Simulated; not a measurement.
# As_O in GaBO3 (R-3c), charge 0

One charge state (0) of a substitutional impurity in GaBO3 (R-3c), run in a cell of 80 host atoms with 1 O taken out and 1 As put in.

Method: plane-wave PAW DFT, PBEsol; relaxation and single points of a defect supercell.

## 1. The structure

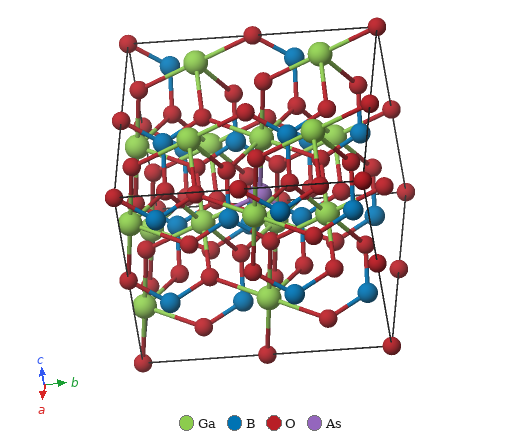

Start, viewed slightly off an axis; gallium green, boron blue, oxygen red, arsenic purple. Bonds to atoms that aren't drawn are left out. Some periodic images of atoms are drawn too.

The cell holds 80 atoms: 16 Ga, 16 B, 47 O and 1 As. Its edges and angles: a = 10.832 Å, b = 10.832 Å, c = 10.832 Å, α = 50.1°, β = 50.1°, γ = 50.1°. It derives from GaBO3 (space group R-3c). Nearest the centre at fractional (0.625, 0.474, 0.276): As46 at 0.00 Å, B63 at 1.38 Å, Ga72 at 1.99 Å, Ga41 at 1.99 Å, O77 at 2.39 Å, O25 at 2.39 Å, O68 at 2.75 Å, O28 at 2.75 Å.

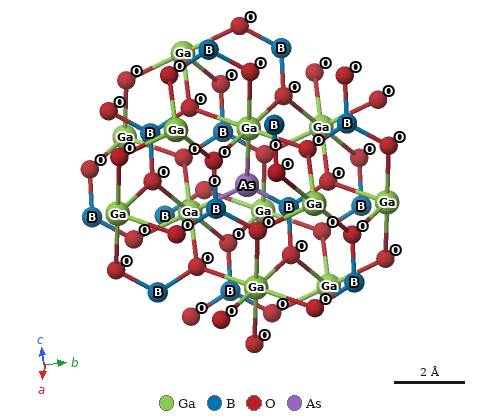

The atoms within 5 Å of the centre.

Known beforehand: the electronic dielectric constant, (3.90, 3.90, 3.48), and the static one, (10.39, 10.39, 11.08), computed on the host (DFPT, PBEsol).

The cell's shortest repeat is 9.2 Å.

Spin is on, and the cell's moment is fixed at 1 μB.

## 2. Relaxation, PBEsol

Each atom starts 0.08 Å or so off its site in a random direction: a symmetric start keeps its symmetry, and would miss off-centre moves and Jahn–Teller distortions. Forces are taken at one point at (¼, ¼, ¼). The electron count is odd, so at least one spin is unpaired; this run locks the moment at 1 μB.

q0_M1.relax/input.yaml reads:

```yaml
crystal:
  lattice:
    - [4.58490462, 2.64709591, 9.44984534]
    - [-4.58490462, 2.64709591, 9.44984534]
    - [0.0, -5.29419183, 9.44984534]
  atoms:
    - { symbol: Ga, position: [0.25, 0.25, 0.25] }
    - { symbol: Ga, position: [0.0, 0.0, 0.0] }
    - { symbol: B, position: [0.125, 0.125, 0.125] }
    - { symbol: B, position: [0.375, 0.375, 0.375] }
    - { symbol: O, position: [0.47446154, 0.27553846, 0.125] }
    - { symbol: O, position: [0.125, 0.47446154, 0.27553846] }
    - { symbol: O, position: [0.27553846, 0.125, 0.47446154] }
    - { symbol: O, position: [0.375, 0.02553846, 0.22446154] }
    - { symbol: O, position: [0.22446154, 0.375, 0.02553846] }
    - { symbol: O, position: [0.02553846, 0.22446154, 0.375] }
    - { symbol: Ga, position: [0.25, 0.25, 0.75] }
    - { symbol: Ga, position: [0.0, 0.0, 0.5] }
    - { symbol: B, position: [0.125, 0.125, 0.625] }
    - { symbol: B, position: [0.375, 0.375, 0.875] }
    - { symbol: O, position: [0.47446154, 0.27553846, 0.625] }
    - { symbol: O, position: [0.125, 0.47446154, 0.77553846] }
    - { symbol: O, position: [0.27553846, 0.125, 0.97446154] }
    - { symbol: O, position: [0.375, 0.02553846, 0.72446154] }
    - { symbol: O, position: [0.22446154, 0.375, 0.52553846] }
    - { symbol: O, position: [0.02553846, 0.22446154, 0.875] }
    - { symbol: Ga, position: [0.25, 0.75, 0.25] }
    - { symbol: Ga, position: [0.0, 0.5, 0.0] }
    - { symbol: B, position: [0.125, 0.625, 0.125] }
    - { symbol: B, position: [0.375, 0.875, 0.375] }
    - { symbol: O, position: [0.47446154, 0.77553846, 0.125] }
    - { symbol: O, position: [0.125, 0.97446154, 0.27553846] }
    - { symbol: O, position: [0.27553846, 0.625, 0.47446154] }
    - { symbol: O, position: [0.375, 0.52553846, 0.22446154] }
    - { symbol: O, position: [0.22446154, 0.875, 0.02553846] }
    - { symbol: O, position: [0.02553846, 0.72446154, 0.375] }
    - { symbol: Ga, position: [0.25, 0.75, 0.75] }
    - { symbol: Ga, position: [0.0, 0.5, 0.5] }
    - { symbol: B, position: [0.125, 0.625, 0.625] }
    - { symbol: B, position: [0.375, 0.875, 0.875] }
    - { symbol: O, position: [0.47446154, 0.77553846, 0.625] }
    - { symbol: O, position: [0.125, 0.97446154, 0.77553846] }
    - { symbol: O, position: [0.27553846, 0.625, 0.97446154] }
    - { symbol: O, position: [0.375, 0.52553846, 0.72446154] }
    - { symbol: O, position: [0.22446154, 0.875, 0.52553846] }
    - { symbol: O, position: [0.02553846, 0.72446154, 0.875] }
    - { symbol: Ga, position: [0.75, 0.25, 0.25] }
    - { symbol: Ga, position: [0.5, 0.0, 0.0] }
    - { symbol: B, position: [0.625, 0.125, 0.125] }
    - { symbol: B, position: [0.875, 0.375, 0.375] }
    - { symbol: O, position: [0.97446154, 0.27553846, 0.125] }
    - { symbol: As, position: [0.625, 0.47446154, 0.27553846] }
    - { symbol: O, position: [0.77553846, 0.125, 0.47446154] }
    - { symbol: O, position: [0.875, 0.02553846, 0.22446154] }
    - { symbol: O, position: [0.72446154, 0.375, 0.02553846] }
    - { symbol: O, position: [0.52553846, 0.22446154, 0.375] }
    - { symbol: Ga, position: [0.75, 0.25, 0.75] }
    - { symbol: Ga, position: [0.5, 0.0, 0.5] }
    - { symbol: B, position: [0.625, 0.125, 0.625] }
    - { symbol: B, position: [0.875, 0.375, 0.875] }
    - { symbol: O, position: [0.97446154, 0.27553846, 0.625] }
    - { symbol: O, position: [0.625, 0.47446154, 0.77553846] }
    - { symbol: O, position: [0.77553846, 0.125, 0.97446154] }
    - { symbol: O, position: [0.875, 0.02553846, 0.72446154] }
    - { symbol: O, position: [0.72446154, 0.375, 0.52553846] }
    - { symbol: O, position: [0.52553846, 0.22446154, 0.875] }
    - { symbol: Ga, position: [0.75, 0.75, 0.25] }
    - { symbol: Ga, position: [0.5, 0.5, 0.0] }
    - { symbol: B, position: [0.625, 0.625, 0.125] }
    - { symbol: B, position: [0.875, 0.875, 0.375] }
    - { symbol: O, position: [0.97446154, 0.77553846, 0.125] }
    - { symbol: O, position: [0.625, 0.97446154, 0.27553846] }
    - { symbol: O, position: [0.77553846, 0.625, 0.47446154] }
    - { symbol: O, position: [0.875, 0.52553846, 0.22446154] }
    - { symbol: O, position: [0.72446154, 0.875, 0.02553846] }
    - { symbol: O, position: [0.52553846, 0.72446154, 0.375] }
    - { symbol: Ga, position: [0.75, 0.75, 0.75] }
    - { symbol: Ga, position: [0.5, 0.5, 0.5] }
    - { symbol: B, position: [0.625, 0.625, 0.625] }
    - { symbol: B, position: [0.875, 0.875, 0.875] }
    - { symbol: O, position: [0.97446154, 0.77553846, 0.625] }
    - { symbol: O, position: [0.625, 0.97446154, 0.77553846] }
    - { symbol: O, position: [0.77553846, 0.625, 0.97446154] }
    - { symbol: O, position: [0.875, 0.52553846, 0.72446154] }
    - { symbol: O, position: [0.72446154, 0.875, 0.52553846] }
    - { symbol: O, position: [0.52553846, 0.72446154, 0.875] }
  host:
    repeats: [2, 2, 2]
    atoms:
      - { symbol: Ga, position: [0.5, 0.5, 0.5] }
      - { symbol: Ga, position: [0.0, 0.0, 0.0] }
      # ... 8 more atoms of the perfect host
basis:
  ecutwfc: 420
  xc_grid: 2
hamiltonian:
  xc: pbesol
kpoints:
  mp_grid: { grid: [1, 1, 1], shift: [0.25, 0.25, 0.25] }
magnetization:
  spin_polarized: true
  initial_magnetization: 1
  spin_locking: { lock_magnetization: hard }
scf:
  occupations: { method: fixed }
  max_iter: 100
output:
  forces: true
  charged_corrections:
    epsilon: [3.9, 3.9, 3.48]
    static_epsilon: [10.39, 10.39, 11.08]
    defect_position: [0.625, 0.474446, 0.275554]
relax:
  f_tol: 0.02
  max_steps: 80
  random_displacement: { amplitude: 0.08, seed: 146 }
checkpoint:
  write: "../q0_M1.relax.run"
  compress: false
  write_wavefunctions: true
  write_every: 100000
```

Launch:

```bash
$ dft run input.yaml --threads 4 --pin off --max-ram 6594MiB --backend cpu --events-out ev --progress --plain --runs-dir out
```

Numbers of over 12 decimals in the logs are rounded to 6 here.

What it wrote:

```text
[... repeated set-up lines and file paths are left out, and long positions are rounded to six places ...]
Engine: dft, aarch64-unknown-linux-gnu
Pseudopotentials: kind: paw
Pseudopotential: Ga, paw, valence charge 13, recommended cutoff 420 eV (normal), Ga.paw
Pseudopotential: B, paw, valence charge 3, recommended cutoff 420 eV (normal), B.paw
Pseudopotential: O, paw, valence charge 6, recommended cutoff 420 eV (normal), O.paw
Pseudopotential: As, paw, valence charge 15, recommended cutoff 420 eV (normal), As.paw
Functional definition: PBEsol
  exchange = pbesol_x
  correlation = pbesol_c
Crystal: 80 atoms, lattice volume = 688.139 Å³
Basis set: ecut = 420 eV, 13447 PW (Γ), exchange–correlation on 150×150×150 points (8 copies of the dense FFT grid, shifted against one another)
Bands: 357, of which v1, the nominal top of the filled ones, is band 277 counted from 1 (276 counted from 0)
Symmetry: 1 space group operations
k-points: 1
Non-local potential: Ga, projectors of the file, l = 0: 2, l = 1: 2, l = 2: 3, l = 3: 1
Non-local potential: B, projectors of the file, l = 0: 2, l = 1: 2, l = 2: 1
Non-local potential: O, projectors of the file, l = 0: 2, l = 1: 2, l = 2: 1
Non-local potential: As, projectors of the file, l = 0: 2, l = 1: 2, l = 2: 3, l = 3: 1
PAW form: soft (Blöchl's): semilocal exchange-correlation on the pseudo side does not see the compensation charge
PAW frozen core: Ga, regenerated for the run's functional, and the local potential with it (the file was generated under x = pbe(κ = 0.804, μ = 0.219515), c = pbe(β = 0.066725))
PAW frozen core: B, regenerated for the run's functional, and the local potential with it (the file was generated under x = pbe(κ = 0.804, μ = 0.219515), c = pbe(β = 0.066725))
PAW frozen core: O, regenerated for the run's functional, and the local potential with it (the file was generated under x = pbe(κ = 0.804, μ = 0.219515), c = pbe(β = 0.066725))
PAW frozen core: As, regenerated for the run's functional, and the local potential with it (the file was generated under x = pbe(κ = 0.804, μ = 0.219515), c = pbe(β = 0.066725))
PAW one-centre angular grid: Ga, 590 points (default); XC on 64 Gauss nodes
PAW one-centre angular grid: B, 110 points (default); XC on 64 Gauss nodes
PAW one-centre angular grid: O, 110 points (default); XC on 64 Gauss nodes
PAW one-centre angular grid: As, 590 points (default); XC on 64 Gauss nodes
Initial density: superposition of atomic densities (chi_scale 0.1, normalization cell, long waves kept (reshape's long-wave potential 0.66 eV rms))
Starting moments: Σ|m| = 1 μB on 80 of 80 sites
Initial wavefunctions: pseudopotential atomic-orbital guess
Functional: x = pbesol(κ = 0.804, μ = 0.123457), c = pbesol(β = 0.046)
SCF iter   1: F=—  HF=-93570.190524 eV  |F-HF|=—  |Δ(HF+E_count)|=         —  Δρ=6.51e-2 (↑6.40e-2 ↓6.51e-2)  dr2=9.43e1  dr2_m=1.38e-1  M=1.000 μB ∫|m|=1.028 μB  β_m=0.30  ethr=3.10e-3  ⟨swp⟩=4.5  Hψ=2621  notcnv=0  defer=154
preconditioner: auto → Resta (q_TF=auto, 2.631 Å⁻¹)  ε∞=4.0  [insulator: Δε(μ)=0.081 eV  Ē_g=19.180 eV  n_scr=210 (ndim 8)  ℏωp=33.0 eV  f_vac=0.000  ε∞_Penn≈4.0]
spin=Collinear: Resta preconditioning applied to the charge; magnetization (m = ρ↑ − ρ↓) channel mixes plain (no charge-response kernel on spin).
SCF iter   2: F=—  HF=-93550.789041 eV  |F-HF|=—  |Δ(HF+E_count)|=    1.94e1  Δρ=4.23e-2 (↑4.17e-2 ↓4.23e-2)  dr2=3.85e1  dr2_m=5.32e-2  M=1.000 μB ∫|m|=1.040 μB  β_m=0.53  ethr=3.10e-3  ⟨swp⟩=3.0  Hψ=1305  notcnv=0  defer=157
SCF iter   3: F=—  HF=-93538.583806 eV  |F-HF|=—  |Δ(HF+E_count)|=    1.22e1  Δρ=1.49e-2 (↑1.25e-2 ↓1.49e-2)  dr2=3.69e0  dr2_m=7.32e-2  M=1.000 μB ∫|m|=1.136 μB  β_m=0.54  ethr=3.10e-3  ⟨swp⟩=3.0  Hψ=1841  notcnv=0  defer=156
SCF iter   4: F=—  HF=-93537.726047 eV  |F-HF|=—  |Δ(HF+E_count)|=   8.58e-1  Δρ=5.10e-3 (↑4.31e-3 ↓5.10e-3)  dr2=4.31e-1  dr2_m=2.54e-2  M=1.000 μB ∫|m|=1.132 μB  β_m=0.63  ethr=6.68e-4  ⟨swp⟩=2.0  Hψ=1207  notcnv=0  defer=157
SCF iter   5: F=—  HF=-93537.737085 eV  |F-HF|=—  |Δ(HF+E_count)|=   1.10e-2  Δρ=1.96e-3 (↑1.58e-3 ↓1.96e-3)  dr2=6.45e-2  dr2_m=3.01e-3  M=1.000 μB ∫|m|=1.103 μB  β_m=0.75  ethr=7.79e-5  ⟨swp⟩=2.5  Hψ=1120  notcnv=0  defer=157
SCF iter   6: F=—  HF=-93537.756479 eV  |F-HF|=—  |Δ(HF+E_count)|=   1.94e-2  Δρ=6.33e-4 (↑6.33e-4 ↓5.84e-4)  dr2=7.23e-3  dr2_m=4.71e-5  M=1.000 μB ∫|m|=1.084 μB  β_m=0.75  ethr=1.17e-5  ⟨swp⟩=3.0  Hψ=1122  notcnv=0  defer=157
SCF iter   7: F=—  HF=-93537.757308 eV  |F-HF|=—  |Δ(HF+E_count)|=   8.29e-4  Δρ=2.62e-4 (↑2.43e-4 ↓2.62e-4)  dr2=1.33e-3  dr2_m=6.33e-6  M=1.000 μB ∫|m|=1.082 μB  β_m=0.72  ethr=1.31e-6  ⟨swp⟩=2.0  Hψ=1284  notcnv=0  defer=157
SCF iter   8: F=—  HF=-93537.757243 eV  |F-HF|=—  |Δ(HF+E_count)|=   6.48e-5  Δρ=5.66e-5 (↑5.49e-5 ↓5.66e-5)  dr2=6.32e-5  dr2_m=6.49e-7  M=1.000 μB ∫|m|=1.081 μB  β_m=0.81  ethr=2.40e-7  ⟨swp⟩=2.0  Hψ=1047  notcnv=0  defer=157
SCF iter   9: F=—  HF=-93537.757299 eV  |F-HF|=—  |Δ(HF+E_count)|=   5.62e-5  Δρ=2.98e-5 (↑2.79e-5 ↓2.98e-5)  dr2=1.71e-5  dr2_m=1.50e-7  M=1.000 μB ∫|m|=1.081 μB  β_m=0.77  ethr=1.81e-9  ⟨swp⟩=4.0  Hψ=2381  notcnv=0
SCF iter  10: F=-93537.757297 eV  HF=-93537.757299 eV  |F-HF|=1.73e-6  |Δ(HF+E_count)|=   1.83e-7  Δρ=1.07e-5 (↑1.06e-5 ↓1.07e-5)  dr2=2.25e-6  dr2_m=5.50e-9  M=1.000 μB ∫|m|=1.080 μB  ethr=1.81e-9  ⟨swp⟩=4.0  Hψ=2380  notcnv=0
SCF 1 converged in 10 iterations: F = -93537.757297 eV  dr2 = 2.25e-6
  greatest PAW one-centre occupation: 1.000 electrons in one spin orbital (limit 2), on the As atom at site 45 (counted from 0), in its partial waves of l = 2
relax step   1: F+E_penalty+E_count = -93537.75729710 eV  Δ(F+E_penalty+E_count) = +0.000e0 eV  max|allowed force component| = 3.073e1 eV/Å  Δτ_max = 0.0000 Å  (10 SCF iters, dr2 threshold 1.00e-5 eV, accepted)
[... the SCF cycles and remarks between the steps are left out from here to the last step ...]
relax step   2: F+E_penalty+E_count = -93548.61739360 eV  Δ(F+E_penalty+E_count) = -1.086e1 eV  max|allowed force component| = 1.233e1 eV/Å  Δτ_max = 0.1946 Å  (7 SCF iters, dr2 threshold 1.00e-4 eV, accepted)
relax step   3: F+E_penalty+E_count = -93552.35350733 eV  Δ(F+E_penalty+E_count) = -3.736e0 eV  max|allowed force component| = 2.332e0 eV/Å  Δτ_max = 0.1614 Å  (7 SCF iters, dr2 threshold 1.00e-4 eV, accepted)
relax step   4: F+E_penalty+E_count = -93552.45535487 eV  Δ(F+E_penalty+E_count) = -1.018e-1 eV  max|allowed force component| = 1.538e0 eV/Å  Δτ_max = 0.1260 Å  (5 SCF iters, dr2 threshold 1.00e-4 eV, accepted)
relax step   5: F+E_penalty+E_count = -93552.45451864 eV  Δ(F+E_penalty+E_count) = +8.362e-4 eV  max|allowed force component| = 5.303e-1 eV/Å  Δτ_max = 0.0895 Å  (5 SCF iters, dr2 threshold 1.00e-4 eV, rejected (line search))
relax step   6: F+E_penalty+E_count = -93552.53751027 eV  Δ(F+E_penalty+E_count) = -8.216e-2 eV  max|allowed force component| = 4.724e-1 eV/Å  Δτ_max = 0.0448 Å  (8 SCF iters, accepted)
relax step   7: F+E_penalty+E_count = -93552.54626708 eV  Δ(F+E_penalty+E_count) = -8.757e-3 eV  max|allowed force component| = 1.190e-2 eV/Å  Δτ_max = 0.0230 Å  (5 SCF iters, dr2 threshold 2.11e-5 eV, accepted)
iter 1 solved again at ethr=1.87e-10 eV; its pass at ethr=3.10e-3 eV (dr2=1.04e-6 eV) is discarded
SCF iter   1: F=—  HF=-93552.546268 eV  |F-HF|=—  |Δ(HF+E_count)|=         —  Δρ=6.81e-6 (↑6.81e-6 ↓6.71e-6)  dr2=1.03e-6  dr2_m=2.47e-9  M=1.000 μB ∫|m|=1.096 μB  β_m=0.30  ethr=1.87e-10  ⟨swp⟩=1.0  Hψ=1644  notcnv=0  defer=153
SCF iter   2: F=—  HF=-93552.546268 eV  |F-HF|=—  |Δ(HF+E_count)|=   2.48e-7  Δρ=3.98e-6 (↑3.98e-6 ↓3.90e-6)  dr2=4.11e-7  dr2_m=1.53e-9  M=1.000 μB ∫|m|=1.096 μB  β_m=0.44  ethr=1.87e-10  ⟨swp⟩=2.0  Hψ=1013  notcnv=0  defer=153
SCF iter   3: F=—  HF=-93552.546268 eV  |F-HF|=—  |Δ(HF+E_count)|=   5.29e-8  Δρ=1.78e-6 (↑1.78e-6 ↓1.75e-6)  dr2=1.04e-7  dr2_m=3.99e-10  M=1.000 μB ∫|m|=1.096 μB  β_m=0.66  ethr=7.43e-11  ⟨swp⟩=2.0  Hψ=1013  notcnv=0  defer=153
SCF iter   4: F=-93552.546268 eV  HF=-93552.546268 eV  |F-HF|=1.69e-9  |Δ(HF+E_count)|=  4.37e-10  Δρ=4.21e-7 (↑4.19e-7 ↓4.21e-7)  dr2=3.60e-9  dr2_m=5.87e-12  M=1.000 μB ∫|m|=1.096 μB  ethr=1.81e-11  ⟨swp⟩=3.0  Hψ=1724  notcnv=0
SCF 8 converged in 4 iterations: F = -93552.546268 eV  dr2 = 3.60e-9
relax step   8: F+E_penalty+E_count = -93552.54626767 eV  Δ(F+E_penalty+E_count) = -5.940e-7 eV  max|allowed force component| = 1.196e-2 eV/Å  Δτ_max = 0.0000 Å  (4 SCF iters, accepted)
NSCF: frozen V_eff on 1 k-points
the band table was solved once a step of the walk had ended and its energy, with any forces and stress, was formed, with the checks that follow a solve (2950 applications of the Hamiltonian). They found nothing against the state; [...]
SCF converged after 4 iterations
Magnetization: 1.0000 μB (277.0000 up, 276.0000 down)
Absolute magnetization: 1.0912 μB (∫|ρ↑−ρ↓|, with the PAW one-centre terms)
Spin contamination: 0.0025 ħ² per cell (⟨S²⟩ above its minimum at these occupations)
Per-site moments (μB) at R_I (Å): [(1.5289448534688936e-5, 0.811962), (0.000125318, 0.801367), (0.00124716, 0.565126), [... 77 left out ...]
Free energy (F): -93552.546268 eV
Harris-Foulkes:  -93552.546268 eV  (|F-HF|=1.69e-9)
Internal energy: -93552.546268 eV  (E = F + TS)
E sigma→0 (E₀):  -93552.546268 eV
Fermi energy:    10.509604 (↑ 10.509604, ↓ 9.337020) eV
--- Per-component energies (eV) ---
  E_band       = -628.243144
  E_kinetic    = 11067.999885
  E_local      = -45252.705264  (includes V_loc(G=0)·N_el)
  E_nonlocal   = 8774.197320
  E_hartree    = 19585.191854
  E_xc         = -5080.406156
  E_vxc        = -5981.901078  (∫ρ·V_xc dr)
  E_paw        = -41561.896561  (= ΣΔE_a)
  E_vpaw       = -8406.335573  (= ΣTr[D̂ρ^β])
  E_aug_tail   = 0.116837  (compensation charges beyond the density's cutoff)
  E_ewald      = -41101.712164
  E_core_change = 16.667980  (= ΣΔE_core)
  E_smearing   = -0.000000  (= −TS)
  E_closure    = 0.000000  (closes the sum)
  Σ components = -93552.546268   (vs F -93552.546268, Δ=0.00e0)
--- Forces (eV/Å), atoms counted from 1 ---
  atom   1  Ga     0.00167436     0.00106586    -0.00137495
  atom   2  Ga     0.00049684    -0.00088645    -0.00157143
  [... 22 atoms left out ...]
  atom  25  O     -0.00024116    -0.00213435     0.00668998
  [... 1 atom left out ...]
  atom  27  O     -0.00333017     0.00159112    -0.00343960
  atom  28  O      0.00139208    -0.00143399    -0.00156331
  [... 12 atoms left out ...]
  atom  41  Ga     0.00159457     0.00066104     0.00744248
  [... 3 atoms left out ...]
  atom  45  O     -0.00225356     0.00161020     0.00021210
  atom  46  As     0.00294532    -0.01195578    -0.00455853
  [... 16 atoms left out ...]
  atom  63  B      0.00090826    -0.00121271    -0.00038134
  [... 4 atoms left out ...]
  atom  68  O      0.00082321    -0.00068235    -0.00205001
  [... 3 atoms left out ...]
  atom  72  Ga     0.00503366     0.00451174    -0.00017797
  [... 4 atoms left out ...]
  atom  77  O      0.00546049     0.00039996     0.00076175
  [... 3 atoms left out ...]
  max |Σ_I F_I| component: 5.67e-5 eV/Å
--- Band table (eV) ---
  k-point 0 ↑: bands = ["-24.3841", "-24.3288", "-24.3169", "-24.2111", [... 349 left out ...] "20.7276", "20.8028", "20.8906", "20.9520"]
  k-point 0 ↓: bands = ["-24.2413", "-24.2174", "-24.2040", "-24.1850", [... 349 left out ...] "20.7463", "20.8172", "20.9115", "20.9678"]
--- Relaxed structure (8 steps of the walk, 7 accepted, 0 SCFs on fresh bases) ---
  F+E_penalty+E_count = -93552.54626767 eV   max|allowed force component| = 1.196e-2 eV/Å
  atoms:
    - { symbol: Ga, position: [0.246845, 0.248811, 0.254551] }
    - { symbol: Ga, position: [0.004676, -0.003972, -0.003315] }
    [... 22 atoms left out ...]
    - { symbol: O, position: [0.466619, 0.800817, 0.104709] }
    [... 1 atom left out ...]
    - { symbol: O, position: [0.270950, 0.631620, 0.473561] }
    - { symbol: O, position: [0.376231, 0.521536, 0.226253] }
    [... 12 atoms left out ...]
    - { symbol: Ga, position: [0.758124, 0.221798, 0.244784] }
    [... 3 atoms left out ...]
    - { symbol: O, position: [0.977467, 0.277518, 0.119273] }
    - { symbol: As, position: [0.624871, 0.458943, 0.291877] }
    [... 16 atoms left out ...]
    - { symbol: B, position: [0.624222, 0.663427, 0.087522] }
    [... 4 atoms left out ...]
    - { symbol: O, position: [0.872376, 0.524823, 0.229527] }
    [... 3 atoms left out ...]
    - { symbol: Ga, position: [0.489500, 0.506195, 0.529470] }
    [... 4 atoms left out ...]
    - { symbol: O, position: [0.781659, 0.646240, 0.949954] }
    [... 3 atoms left out ...]
```

Elapsed: 3.6 min, on 4 threads of Arm Neoverse V2, shared host; peak memory 3.1 GiB; 14 min of CPU time.

(Continued in part 2 of 2.)

[Logs are printed without paths, hosts, clocks, repeated set-up lines and the standing remarks that a program may print on its own settings, such as how far it seeks lower states.]

[Hosts, paths, dates, database ids (printed as entryN), source tags and the programs' standing remarks are cut or masked in the printed files.]

[A defect's name tells the site on which it was built; relaxed atoms can leave that site.]

[For some hosts the program warned that the k-mesh of the response run may be too coarse for force constants and the static dielectric constant; such warnings are not shown here.]
